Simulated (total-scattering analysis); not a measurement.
# Heating rock-salt LiBr: energy and volume

512 atoms of rock-salt LiBr were heated step by step at zero pressure. The method: classical molecular dynamics, Lennard-Jones and Coulomb ion parameters for SPC/E (Joung and Cheatham, J. Phys. Chem. B 112, 9020 (2008)), full charges. Each point is an average over 5.2 ps; the energy holds the mean potential energy and 3/2 kT of motion. The run at 1100 K is left out, neither a sound crystal nor a full liquid.

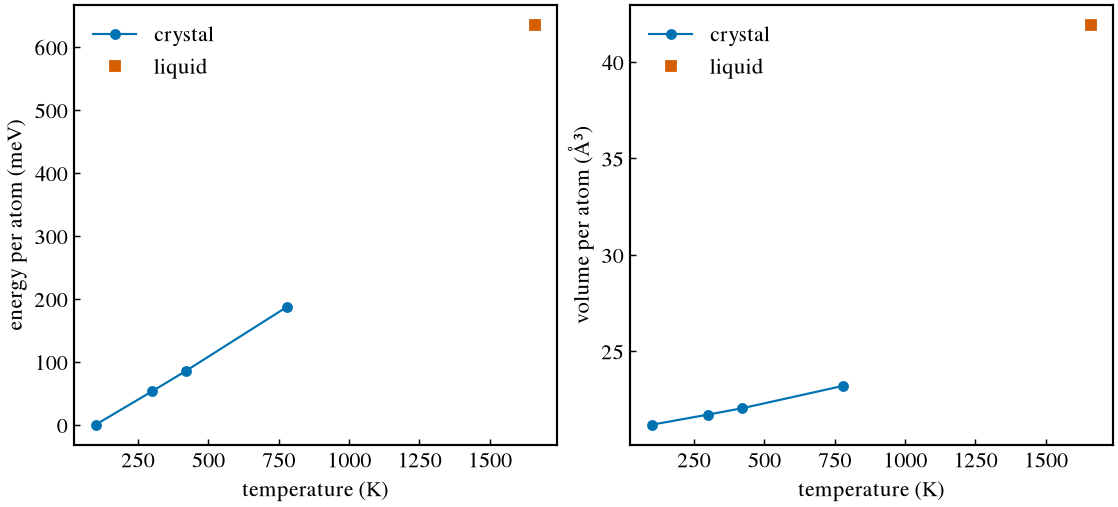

In the crystal the energy rises in a nearly straight line. Up to 420 K its slope is 3.09 k per atom (k is Boltzmann's constant). Classical mechanics gives 3 k for atoms on harmonic springs, half in motion and half in the springs: the rule of Dulong and Petit. Quantum effects, which this run leaves out, would lower it at low temperature. The volume per atom grows with it. A straight line up to 420 K means a linear expansion coefficient of 41 × 10⁻⁶ per K (a third of the relative slope of the volume). That is this potential's value, not a measured one. The crystal still holds at 780 K, and the run at 1660 K is liquid. A periodic crystal has no surface where melting could begin and overheats, so these runs only say that the potential's melting point lies below 1660 K.

| T (K) | state | energy from the first point (meV/atom) | volume (Å³/atom) |
| --- | --- | --- | --- |
| 100 | crystal | 0.0 | 21.182 |
| 300 | crystal | 53.0 | 21.706 |
| 420 | crystal | 85.3 | 22.031 |
| 780 | crystal | 187.3 | 23.196 |
| 1660 | liquid | 634.5 | 41.894 |

Values given without a source come from calculations.

Measured cost: 77 s on 1 thread of Arm Neoverse V2, shared host (LAMMPS, dynamics of 58134 steps in all, LiBr, 512 atoms).
